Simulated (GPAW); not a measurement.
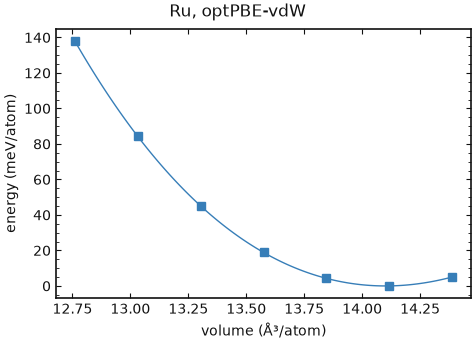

The picture above shows the energy against volume for Ru, space group P6_3/mmc (No. 194).

Cell as given: a = 2.706 Å, b = 2.706 Å, c = 4.282 Å, α = 90.00°, β = 90.00°, γ = 120.00°; 2 atoms.

Calculation (GPAW 26.7.0): PAW DFT in plane waves, on a grid or in atomic orbitals, no spin polarisation; energies at scaled volumes of the given cell, shape and fractions fixed, counted from the fit's minimum, third-order Birch-Murnaghan fit. Level: optPBE-vdW.

- k mesh: 8×8×5
- occupations: Fermi–Dirac
- smearing width: 0.05 eV
- potentials: GPAW PAW data sets (gpaw data 1.2.1)
- wave cutoff: 600 eV
- program settings: basis pw

**How stiff is the solid, and where is its volume at rest?**

A third-order Birch–Murnaghan fit gives V0 = 14.10 Å³/atom, B0 = 286 GPa and B′ = 4.8.

Note: coarse k mesh; shape and atomic fractions are frozen while scaling, which makes layered, chain and framework solids too stiff.

Cost: the optPBE-vdW equation of state behind this (2 atoms in its input) took 60 s of wall time on one thread of AMD EPYC 9R14 (Zen 4). The host was shared, so the time is rough.
